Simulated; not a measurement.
# CH₄Si (triplet): PBE, r2SCAN, PBE0, B3LYP, CAM-B3LYP over vertical spin and charge gaps and displaced geometries, cc-pVDZ, part 2 of 3

Gaussian basis; cc-pVDZ, all electrons in the functionals. The steps go on from the part before.

### 15 r2SCAN, displaced geometry v2

in.yaml

```yaml
crystal:
  periodic: [false, false, false]
  atoms:
    - {symbol: Si, position_ang: [0.048902, -0.082285, 0.646032]}
    - {symbol: C, position_ang: [-0.115972, 0.091677, -1.219591]}
    - {symbol: H, position_ang: [-0.039352, 1.128865, 1.483861]}
    - {symbol: H, position_ang: [0.043756, -0.986311, -1.668314]}
    - {symbol: H, position_ang: [0.831513, 0.518786, -1.651477]}
    - {symbol: H, position_ang: [-0.816587, 0.539049, -1.632512]}
basis:
  gaussian: {orbitals: cc-pVDZ}
magnetization: {spin_polarized: true, initial_magnetization: 2}
hamiltonian: {xc: {name: r2SCAN}}
```

The run is started by

```
> dft run in.yaml --threads 1 --pin off --events-out ev --progress --plain --max-ram 2393MiB
```

The log of the run, cut to the lines that bear on the results:

```text
Functional definition: r2SCAN
  name "r2SCAN"
  cite "Furness, Kaplan, Ning, Perdew & Sun, J. Phys. Chem. Lett. 11, 8208 (2020) doi:10.1021/acs.jpclett.0c02405"
  cite "Furness, Kaplan, Ning, Perdew & Sun, J. Phys. Chem. Lett. 11, 9248 (2020) doi:10.1021/acs.jpclett.0c03077"
  parent r2scan
[...]
650 factors; their error is unknown
[...]
mean field -8974.79617219 eV, -329.8176759926 hartree, gradient 2.6e-5 eV, S^2 2.004470; 0 other end points of the search recorded, 0 dependent functions left out
reference -8974.79618198 eV, -329.8176763525 hartree; 13, 11 occupied and 39, 41 virtual orbitals, 650 factors
Total energy: -8974.79618198 eV, -329.8176763525 hartree
```

Run time: 2.3 s. Hardware: 1 thread of AMD EPYC 7B13, shared host.

From the report: ⟨S²⟩ of the determinant 2.004 (pure triplet: 2.00).

From charge 0, triplet: +0.933 eV.

### 16 PBE0, charge 0, triplet

in.yaml

```yaml
crystal:
  periodic: [false, false, false]
  atoms:
    - {symbol: Si, position_ang: [0.000000, -0.086402, 0.646481]}
    - {symbol: C, position_ang: [0.000000, 0.079187, -1.230736]}
    - {symbol: H, position_ang: [0.000000, 1.148798, 1.480897]}
    - {symbol: H, position_ang: [0.000000, -0.911108, -1.689492]}
    - {symbol: H, position_ang: [0.890815, 0.613122, -1.569773]}
    - {symbol: H, position_ang: [-0.890815, 0.613122, -1.569773]}
basis:
  gaussian: {orbitals: cc-pVDZ}
magnetization: {spin_polarized: true, initial_magnetization: 2}
hamiltonian: {xc: {name: PBE0}}
output: {forces: true, orbitals: {seedname: orbitals}}
```

Launched as before.

The log of the run:

```text
Functional definition: PBE0
  name "PBE0"
  cite "Adamo & Barone, J. Chem. Phys. 110, 6158 (1999) doi:10.1063/1.478522"
  cite "Perdew, Burke & Ernzerhof, Phys. Rev. Lett. 77, 3865 (1996) doi:10.1103/PhysRevLett.77.3865"
  parent pbe
  parameter a = 0.25
  parameter kappa = 0.804
  parameter beta = 0.06672455060314922
  exchange = (1 - a)*pbe_x(kappa = kappa, mu = beta*pi^2/3) + a*exact_x
  correlation = pbe_c(beta = beta)
487 factors; integrals over basis functions are off by at most 1.3e-3 eV
mean field evaluation 1: about -8968.3912 eV, gradient 2.8e1 eV
mean field evaluation 2: about -8966.0585 eV, gradient 3.3e1 eV
mean field evaluation 4: about -8972.3233 eV, gradient 3.5e-1 eV
mean field evaluation 8: about -8972.4219 eV, gradient 3.5e-2 eV
mean field evaluation 16: about -8972.4219 eV, gradient 6.5e-5 eV
mean field -8972.42189038 eV, -329.7304227454 hartree, gradient 1.5e-5 eV, S^2 2.002540; 0 other end points of the search recorded, 0 dependent functions left out
the calculation of the forces begins
reference -8972.42191434 eV, -329.7304236258 hartree; 13, 11 occupied and 39, 41 virtual orbitals, 487 factors
Total energy: -8972.42191434 eV, -329.7304236258 hartree
Atom 0 at     0.000000    -0.086402     0.646481 Å, force     0.000000    -0.182810     0.131471 eV/Å
Atom 1 at     0.000000     0.079187    -1.230736 Å, force     0.000000    -0.012974     0.039223 eV/Å
Atom 2 at     0.000000     1.148798     1.480897 Å, force    -0.000000     0.174408     0.133699 eV/Å
Atom 3 at     0.000000    -0.911108    -1.689492 Å, force    -0.000000    -0.279690    -0.129433 eV/Å
Atom 4 at     0.890815     0.613122    -1.569773 Å, force     0.256154     0.150533    -0.087480 eV/Å
Atom 5 at    -0.890815     0.613122    -1.569773 Å, force    -0.256154     0.150533    -0.087480 eV/Å
Dipole moment:     0.000000     0.012050    -0.213980 e Å
```

Run time: 1.8 s. Hardware: 1 thread of AMD EPYC 7B13, shared host.

From the report: ⟨S²⟩ of the determinant 2.003 (pure triplet: 2.00).

### 17 PBE0, charge 0, singlet

Changes to in.yaml since step 16:

```diff
@@ -11,4 +11,4 @@
   gaussian: {orbitals: cc-pVDZ}
-magnetization: {spin_polarized: true, initial_magnetization: 2}
+magnetization: {spin_polarized: true, initial_magnetization: 0}
 hamiltonian: {xc: {name: PBE0}}
-output: {forces: true, orbitals: {seedname: orbitals}}
+output: {orbitals: {seedname: orbitals}}
```

The command is unchanged.

The log of the run, cut to the lines that bear on the results:

```text
Functional definition: PBE0
  name "PBE0"
  cite "Adamo & Barone, J. Chem. Phys. 110, 6158 (1999) doi:10.1063/1.478522"
  cite "Perdew, Burke & Ernzerhof, Phys. Rev. Lett. 77, 3865 (1996) doi:10.1103/PhysRevLett.77.3865"
  parent pbe
[...]
487 factors; integrals over basis functions are off by at most 1.3e-3 eV
[...]
mean field -8972.80696305 eV, -329.7445739051 hartree, gradient 2.1e-5 eV, S^2 0.427229; 4 other end points of the search recorded, 0 dependent functions left out
reference -8972.80698571 eV, -329.7445747379 hartree; 12, 12 occupied and 40, 40 virtual orbitals, 487 factors
Total energy: -8972.80698571 eV, -329.7445747379 hartree
```

It took 3.1 s on 1 thread of AMD EPYC 7B13, shared host.

From the report: ⟨S²⟩ of the determinant 0.427 (pure singlet: 0.00).

From charge 0, triplet: -0.385 eV.

The fields below are evaluated on a grid from the run's orbitals.

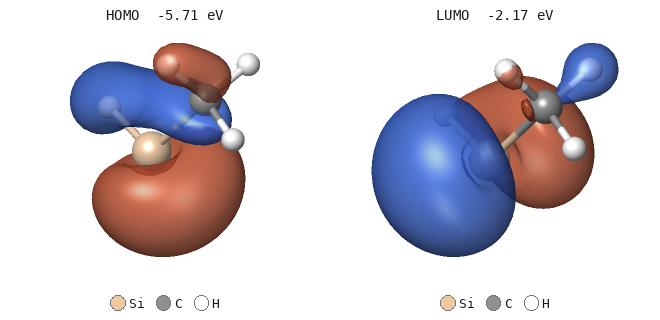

PBE0/cc-pVDZ orbitals (alpha spin) near the gap, drawn at the value that encloses 70 % of each; the two colours are the two signs.

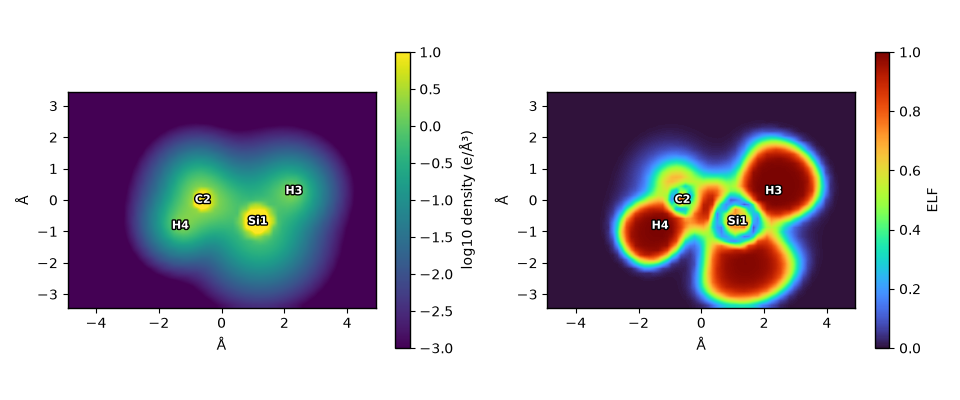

Density (left) and ELF (right) in a plane through or near 4 of the atoms.

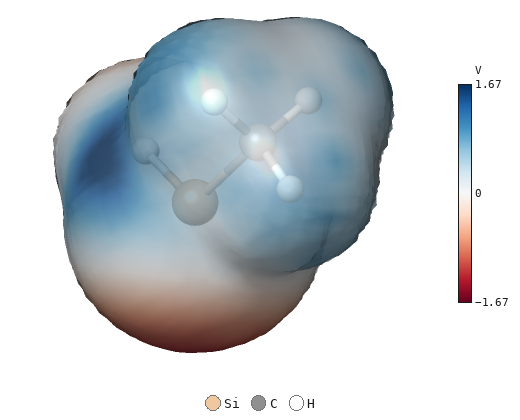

The potential that a unit positive charge feels on the 0.002 e/bohr³ surface, from -1.17 to 1.67 V.

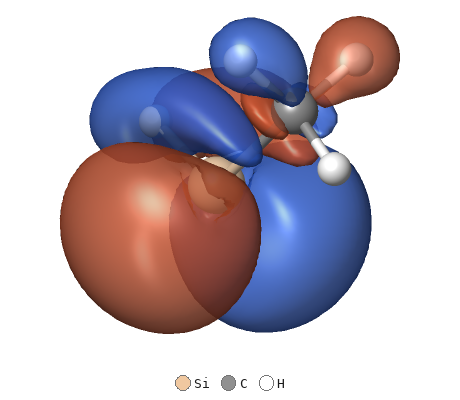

Spin density at ±0.01 e/Å³ (alpha excess blue, beta excess red).

### 18 PBE0, charge 0, quintet

Changes to in.yaml since step 17:

```diff
@@ -11,4 +11,4 @@
   gaussian: {orbitals: cc-pVDZ}
-magnetization: {spin_polarized: true, initial_magnetization: 0}
+magnetization: {spin_polarized: true, initial_magnetization: 4}
 hamiltonian: {xc: {name: PBE0}}
-output: {orbitals: {seedname: orbitals}}
+output: {forces: true, orbitals: {seedname: orbitals}}
```

The command is unchanged.

The log of the run:

```text
Functional definition: PBE0
  name "PBE0"
  cite "Adamo & Barone, J. Chem. Phys. 110, 6158 (1999) doi:10.1063/1.478522"
  cite "Perdew, Burke & Ernzerhof, Phys. Rev. Lett. 77, 3865 (1996) doi:10.1103/PhysRevLett.77.3865"
  parent pbe
  parameter a = 0.25
  parameter kappa = 0.804
  parameter beta = 0.06672455060314922
  exchange = (1 - a)*pbe_x(kappa = kappa, mu = beta*pi^2/3) + a*exact_x
  correlation = pbe_c(beta = beta)
487 factors; integrals over basis functions are off by at most 1.3e-3 eV
mean field evaluation 1: about -8961.1210 eV, gradient 2.4e1 eV
mean field evaluation 2: about -8959.1772 eV, gradient 2.8e1 eV
mean field evaluation 4: about -8964.2004 eV, gradient 1.4e0 eV
mean field evaluation 8: about -8964.3624 eV, gradient 2.4e-2 eV
mean field evaluation 16: about -8964.3624 eV, gradient 5.7e-4 eV
mean field -8964.36242535 eV, -329.4342428687 hartree, gradient 4.2e-5 eV, S^2 6.003106; 2 other end points of the search recorded, 0 dependent functions left out
the calculation of the forces begins
reference -8964.36244959 eV, -329.4342437595 hartree; 14, 10 occupied and 38, 42 virtual orbitals, 487 factors
Total energy: -8964.36244959 eV, -329.4342437595 hartree
Atom 0 at     0.000000    -0.086402     0.646481 Å, force     0.000000    -1.051433     2.220910 eV/Å
Atom 1 at     0.000000     0.079187    -1.230736 Å, force     0.000000     0.267269    -6.218168 eV/Å
Atom 2 at     0.000000     1.148798     1.480897 Å, force     0.000000     1.760453     2.896284 eV/Å
Atom 3 at     0.000000    -0.911108    -1.689492 Å, force    -0.000000    -1.495688     0.005240 eV/Å
Atom 4 at     0.890815     0.613122    -1.569773 Å, force     0.427335     0.259700     0.547866 eV/Å
Atom 5 at    -0.890815     0.613122    -1.569773 Å, force    -0.427335     0.259700     0.547866 eV/Å
Dipole moment:     0.000000     0.015536    -0.384912 e Å
```

Wall time 2.3 s (1 thread of AMD EPYC 7B13, shared host).

From the report: ⟨S²⟩ of the determinant 6.003 (pure quintet: 6.00).

From charge 0, triplet: +8.059 eV.

### 19 PBE0, charge 1, doublet

Changes to in.yaml since step 18:

```diff
@@ -11,3 +11,4 @@
   gaussian: {orbitals: cc-pVDZ}
-magnetization: {spin_polarized: true, initial_magnetization: 4}
+total_charge: 1
+magnetization: {spin_polarized: true, initial_magnetization: 1}
 hamiltonian: {xc: {name: PBE0}}
```

Launched as before.

The log of the run:

```text
Functional definition: PBE0
  name "PBE0"
  cite "Adamo & Barone, J. Chem. Phys. 110, 6158 (1999) doi:10.1063/1.478522"
  cite "Perdew, Burke & Ernzerhof, Phys. Rev. Lett. 77, 3865 (1996) doi:10.1103/PhysRevLett.77.3865"
  parent pbe
  parameter a = 0.25
  parameter kappa = 0.804
  parameter beta = 0.06672455060314922
  exchange = (1 - a)*pbe_x(kappa = kappa, mu = beta*pi^2/3) + a*exact_x
  correlation = pbe_c(beta = beta)
487 factors; integrals over basis functions are off by at most 1.3e-3 eV
mean field evaluation 1: about -8953.8704 eV, gradient 4.7e1 eV
mean field evaluation 2: about -8930.7260 eV, gradient 6.9e1 eV
mean field evaluation 4: about -8964.8597 eV, gradient 2.2e0 eV
mean field evaluation 8: about -8964.9925 eV, gradient 1.3e-1 eV
mean field evaluation 16: about -8964.9928 eV, gradient 2.2e-4 eV
mean field -8964.99282482 eV, -329.4574096218 hartree, gradient 6.0e-5 eV, S^2 0.752079; 0 other end points of the search recorded, 0 dependent functions left out
the calculation of the forces begins
reference -8964.99284655 eV, -329.4574104205 hartree; 12, 11 occupied and 40, 41 virtual orbitals, 487 factors
Total energy: -8964.99284655 eV, -329.4574104205 hartree
Atom 0 at     0.000000    -0.086402     0.646481 Å, force    -0.000000     0.084178    -1.039834 eV/Å
Atom 1 at     0.000000     0.079187    -1.230736 Å, force     0.000000    -0.710459     0.771434 eV/Å
Atom 2 at     0.000000     1.148798     1.480897 Å, force    -0.000000     0.216757     0.241830 eV/Å
Atom 3 at     0.000000    -0.911108    -1.689492 Å, force    -0.000000    -0.327788    -0.131961 eV/Å
Atom 4 at     0.890815     0.613122    -1.569773 Å, force     0.414529     0.368656     0.079266 eV/Å
Atom 5 at    -0.890815     0.613122    -1.569773 Å, force    -0.414529     0.368656     0.079266 eV/Å
Dipole moment:     0.000000     0.005487     0.220503 e Å
```

Wall time 1.7 s (1 thread of AMD EPYC 7B13, shared host).

From the report: ⟨S²⟩ of the determinant 0.752 (pure doublet: 0.75).

From charge 0, triplet: +7.429 eV.

The fields below are evaluated on a grid from the run's orbitals.

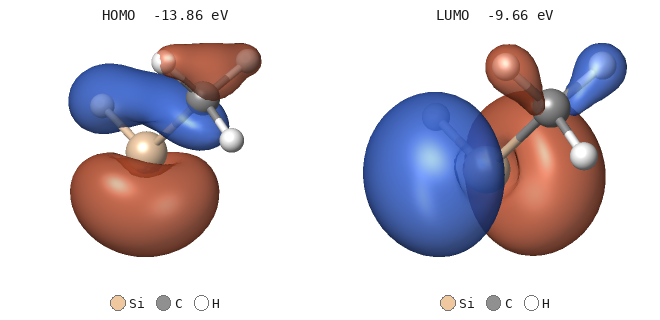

Frontier orbitals at PBE0/cc-pVDZ (alpha spin); each surface holds 70 % of the orbital's density, blue and red mark the sign.

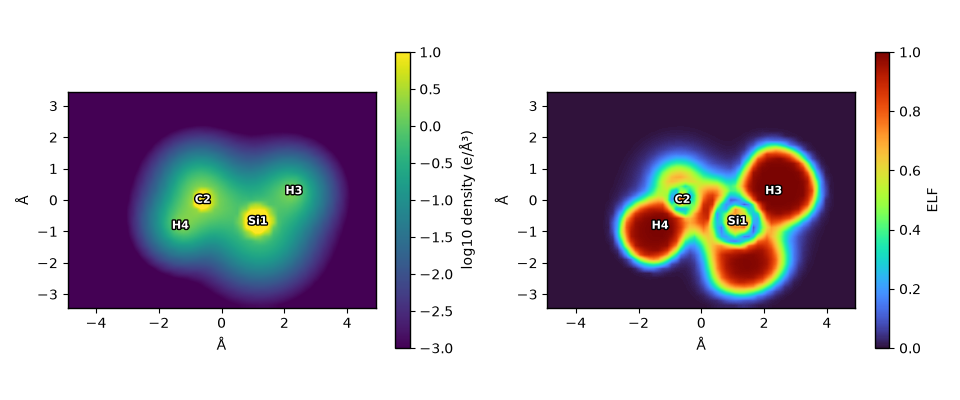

Density (left) and ELF (right) in a plane through or near 4 of the atoms.

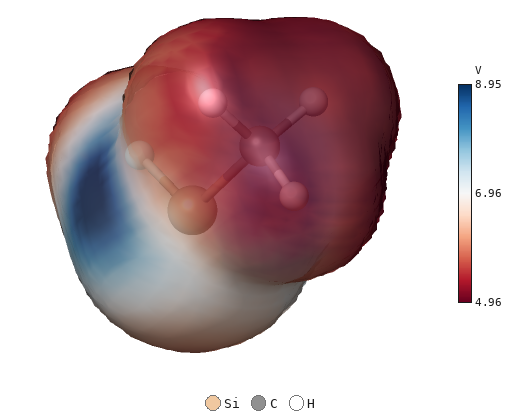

The potential that a unit positive charge feels on the 0.002 e/bohr³ surface, from 4.96 to 8.95 V.

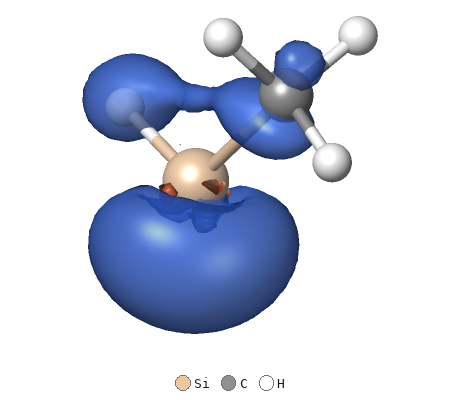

Spin density at ±0.05 e/Å³ (alpha excess blue, beta excess red).

### 20 PBE0, charge 1, quartet

Changes to in.yaml since step 19:

```diff
@@ -12,4 +12,4 @@
 total_charge: 1
-magnetization: {spin_polarized: true, initial_magnetization: 1}
+magnetization: {spin_polarized: true, initial_magnetization: 3}
 hamiltonian: {xc: {name: PBE0}}
-output: {forces: true, orbitals: {seedname: orbitals}}
+output: {orbitals: {seedname: orbitals}}
```

Same command.

The log of the run, cut to the lines that bear on the results:

```text
Functional definition: PBE0
  name "PBE0"
  cite "Adamo & Barone, J. Chem. Phys. 110, 6158 (1999) doi:10.1063/1.478522"
  cite "Perdew, Burke & Ernzerhof, Phys. Rev. Lett. 77, 3865 (1996) doi:10.1103/PhysRevLett.77.3865"
  parent pbe
[...]
487 factors; integrals over basis functions are off by at most 1.3e-3 eV
[...]
mean field -8960.76381562 eV, -329.3019964002 hartree, gradient 5.8e-5 eV, S^2 3.754832; 0 other end points of the search recorded, 0 dependent functions left out
reference -8960.76383834 eV, -329.3019972351 hartree; 13, 10 occupied and 39, 42 virtual orbitals, 487 factors
Total energy: -8960.76383834 eV, -329.3019972351 hartree
```

It took 1.5 s on 1 thread of AMD EPYC 7B13, shared host.

From the report: ⟨S²⟩ of the determinant 3.755 (pure quartet: 3.75).

From charge 0, triplet: +11.658 eV.

### 21 PBE0, displaced geometry v1

in.yaml

```yaml
crystal:
  periodic: [false, false, false]
  atoms:
    - {symbol: Si, position_ang: [0.003444, -0.082090, 0.653889]}
    - {symbol: C, position_ang: [0.002611, 0.067356, -1.234481]}
    - {symbol: H, position_ang: [0.050575, 1.196278, 1.434539]}
    - {symbol: H, position_ang: [-0.052202, -0.926443, -1.706048]}
    - {symbol: H, position_ang: [0.796229, 0.613967, -1.637817]}
    - {symbol: H, position_ang: [-0.921691, 0.600948, -1.600634]}
basis:
  gaussian: {orbitals: cc-pVDZ}
magnetization: {spin_polarized: true, initial_magnetization: 2}
hamiltonian: {xc: {name: PBE0}}
output: {forces: true, orbitals: {seedname: orbitals}}
```

Launched as before.

The log of the run:

```text
Functional definition: PBE0
  name "PBE0"
  cite "Adamo & Barone, J. Chem. Phys. 110, 6158 (1999) doi:10.1063/1.478522"
  cite "Perdew, Burke & Ernzerhof, Phys. Rev. Lett. 77, 3865 (1996) doi:10.1103/PhysRevLett.77.3865"
  parent pbe
  parameter a = 0.25
  parameter kappa = 0.804
  parameter beta = 0.06672455060314922
  exchange = (1 - a)*pbe_x(kappa = kappa, mu = beta*pi^2/3) + a*exact_x
  correlation = pbe_c(beta = beta)
487 factors; integrals over basis functions are off by at most 1.3e-3 eV
mean field evaluation 1: about -8968.2015 eV, gradient 2.8e1 eV
mean field evaluation 2: about -8965.7216 eV, gradient 3.3e1 eV
mean field evaluation 4: about -8972.2266 eV, gradient 3.5e-1 eV
mean field evaluation 8: about -8972.3259 eV, gradient 3.9e-2 eV
mean field evaluation 16: about -8972.3259 eV, gradient 7.6e-5 eV
mean field -8972.32592656 eV, -329.7268961400 hartree, gradient 7.6e-5 eV, S^2 2.002486; 0 other end points of the search recorded, 0 dependent functions left out
the calculation of the forces begins
reference -8972.32595055 eV, -329.7268970218 hartree; 13, 11 occupied and 39, 41 virtual orbitals, 487 factors
Total energy: -8972.32595055 eV, -329.7268970218 hartree
Atom 0 at     0.003444    -0.082090     0.653889 Å, force     0.083001     0.121377    -0.142835 eV/Å
Atom 1 at     0.002611     0.067356    -1.234481 Å, force    -2.693782    -0.720788     0.077116 eV/Å
Atom 2 at     0.050575     1.196278     1.434539 Å, force    -0.012986     0.016976     0.132137 eV/Å
Atom 3 at    -0.052202    -0.926443    -1.706048 Å, force     0.201547    -0.021438     0.064942 eV/Å
Atom 4 at     0.796229     0.613967    -1.637817 Å, force     1.988543     0.958761    -0.615794 eV/Å
Atom 5 at    -0.921691     0.600948    -1.600634 Å, force     0.433677    -0.354888     0.484434 eV/Å
Dipole moment:    -0.012874     0.000702    -0.199664 e Å
```

Wall time 1.8 s (1 thread of AMD EPYC 7B13, shared host).

From the report: ⟨S²⟩ of the determinant 2.002 (pure triplet: 2.00).

From charge 0, triplet: +0.096 eV.

### 22 PBE0, displaced geometry v2

in.yaml

```yaml
crystal:
  periodic: [false, false, false]
  atoms:
    - {symbol: Si, position_ang: [0.048902, -0.082285, 0.646032]}
    - {symbol: C, position_ang: [-0.115972, 0.091677, -1.219591]}
    - {symbol: H, position_ang: [-0.039352, 1.128865, 1.483861]}
    - {symbol: H, position_ang: [0.043756, -0.986311, -1.668314]}
    - {symbol: H, position_ang: [0.831513, 0.518786, -1.651477]}
    - {symbol: H, position_ang: [-0.816587, 0.539049, -1.632512]}
basis:
  gaussian: {orbitals: cc-pVDZ}
magnetization: {spin_polarized: true, initial_magnetization: 2}
hamiltonian: {xc: {name: PBE0}}
output: {orbitals: {seedname: orbitals}}
```

The command is unchanged.

The log of the run, cut to the lines that bear on the results:

```text
Functional definition: PBE0
  name "PBE0"
  cite "Adamo & Barone, J. Chem. Phys. 110, 6158 (1999) doi:10.1063/1.478522"
  cite "Perdew, Burke & Ernzerhof, Phys. Rev. Lett. 77, 3865 (1996) doi:10.1103/PhysRevLett.77.3865"
  parent pbe
[...]
486 factors; integrals over basis functions are off by at most 1.3e-3 eV
[...]
mean field -8971.47952960 eV, -329.6957916254 hartree, gradient 8.3e-5 eV, S^2 2.002523; 0 other end points of the search recorded, 0 dependent functions left out
reference -8971.47955274 eV, -329.6957924761 hartree; 13, 11 occupied and 39, 41 virtual orbitals, 486 factors
Total energy: -8971.47955274 eV, -329.6957924761 hartree
```

Wall time 1.5 s (1 thread of AMD EPYC 7B13, shared host).

From the report: ⟨S²⟩ of the determinant 2.003 (pure triplet: 2.00).

From charge 0, triplet: +0.942 eV.

### 23 B3LYP, charge 0, triplet

in.yaml

```yaml
crystal:
  periodic: [false, false, false]
  atoms:
    - {symbol: Si, position_ang: [0.000000, -0.086402, 0.646481]}
    - {symbol: C, position_ang: [0.000000, 0.079187, -1.230736]}
    - {symbol: H, position_ang: [0.000000, 1.148798, 1.480897]}
    - {symbol: H, position_ang: [0.000000, -0.911108, -1.689492]}
    - {symbol: H, position_ang: [0.890815, 0.613122, -1.569773]}
    - {symbol: H, position_ang: [-0.890815, 0.613122, -1.569773]}
basis:
  gaussian: {orbitals: cc-pVDZ}
magnetization: {spin_polarized: true, initial_magnetization: 2}
hamiltonian: {xc: {name: B3LYP}}
```

Same command.

The log of the run, cut to the lines that bear on the results:

```text
Functional definition: B3LYP
  name "B3LYP"
  cite "Stephens, Devlin, Chabalowski & Frisch, J. Phys. Chem. 98, 11623 (1994) doi:10.1021/j100096a001"
  cite "Becke, Phys. Rev. A 38, 3098 (1988) doi:10.1103/PhysRevA.38.3098"
  cite "Lee, Yang & Parr, Phys. Rev. B 37, 785 (1988) doi:10.1103/PhysRevB.37.785"
  cite "Vosko, Wilk & Nusair, Can. J. Phys. 58, 1200 (1980) doi:10.1139/p80-159"
[...]
487 factors; integrals over basis functions are off by at most 1.3e-3 eV
[...]
mean field -8977.62061614 eV, -329.9214723935 hartree, gradient 6.2e-5 eV, S^2 2.001746; 0 other end points of the search recorded, 0 dependent functions left out
reference -8977.62081837 eV, -329.9214798251 hartree; 13, 11 occupied and 39, 41 virtual orbitals, 487 factors
Total energy: -8977.62081837 eV, -329.9214798251 hartree
```

Run time: 1.4 s. Hardware: 1 thread of AMD EPYC 7B13, shared host.

From the report: ⟨S²⟩ of the determinant 2.002 (pure triplet: 2.00).

### 24 B3LYP, charge 0, singlet

Changes to in.yaml since step 23:

```diff
@@ -11,3 +11,3 @@
   gaussian: {orbitals: cc-pVDZ}
-magnetization: {spin_polarized: true, initial_magnetization: 2}
+magnetization: {spin_polarized: true, initial_magnetization: 0}
 hamiltonian: {xc: {name: B3LYP}}
```

Launched as before.

The log of the run, cut to the lines that bear on the results:

```text
Functional definition: B3LYP
  name "B3LYP"
  cite "Stephens, Devlin, Chabalowski & Frisch, J. Phys. Chem. 98, 11623 (1994) doi:10.1021/j100096a001"
  cite "Becke, Phys. Rev. A 38, 3098 (1988) doi:10.1103/PhysRevA.38.3098"
  cite "Lee, Yang & Parr, Phys. Rev. B 37, 785 (1988) doi:10.1103/PhysRevB.37.785"
  cite "Vosko, Wilk & Nusair, Can. J. Phys. 58, 1200 (1980) doi:10.1139/p80-159"
[...]
487 factors; integrals over basis functions are off by at most 1.3e-3 eV
[...]
mean field -8978.17658388 eV, -329.9419038308 hartree, gradient 3.5e-5 eV, S^2 0.271256; 4 other end points of the search recorded, 0 dependent functions left out
reference -8978.17678223 eV, -329.9419111201 hartree; 12, 12 occupied and 40, 40 virtual orbitals, 487 factors
Total energy: -8978.17678223 eV, -329.9419111201 hartree
```

Run time: 3.1 s. Hardware: 1 thread of AMD EPYC 7B13, shared host.

From the report: ⟨S²⟩ of the determinant 0.271 (pure singlet: 0.00).

From charge 0, triplet: -0.556 eV.

### 25 B3LYP, charge 0, quintet

Changes to in.yaml since step 24:

```diff
@@ -11,3 +11,3 @@
   gaussian: {orbitals: cc-pVDZ}
-magnetization: {spin_polarized: true, initial_magnetization: 0}
+magnetization: {spin_polarized: true, initial_magnetization: 4}
 hamiltonian: {xc: {name: B3LYP}}
```

Same command.

The log of the run, cut to the lines that bear on the results:

```text
Functional definition: B3LYP
  name "B3LYP"
  cite "Stephens, Devlin, Chabalowski & Frisch, J. Phys. Chem. 98, 11623 (1994) doi:10.1021/j100096a001"
  cite "Becke, Phys. Rev. A 38, 3098 (1988) doi:10.1103/PhysRevA.38.3098"
  cite "Lee, Yang & Parr, Phys. Rev. B 37, 785 (1988) doi:10.1103/PhysRevB.37.785"
  cite "Vosko, Wilk & Nusair, Can. J. Phys. 58, 1200 (1980) doi:10.1139/p80-159"
[...]
487 factors; integrals over basis functions are off by at most 1.3e-3 eV
[...]
mean field -8969.49063139 eV, -329.6227009646 hartree, gradient 1.2e-5 eV, S^2 6.002920; 2 other end points of the search recorded, 0 dependent functions left out
reference -8969.49083528 eV, -329.6227084571 hartree; 14, 10 occupied and 38, 42 virtual orbitals, 487 factors
Total energy: -8969.49083528 eV, -329.6227084571 hartree
```

It took 2 s on 1 thread of AMD EPYC 7B13, shared host.

From the report: ⟨S²⟩ of the determinant 6.003 (pure quintet: 6.00).

From charge 0, triplet: +8.130 eV.

(Continued in part 3 of 3.)
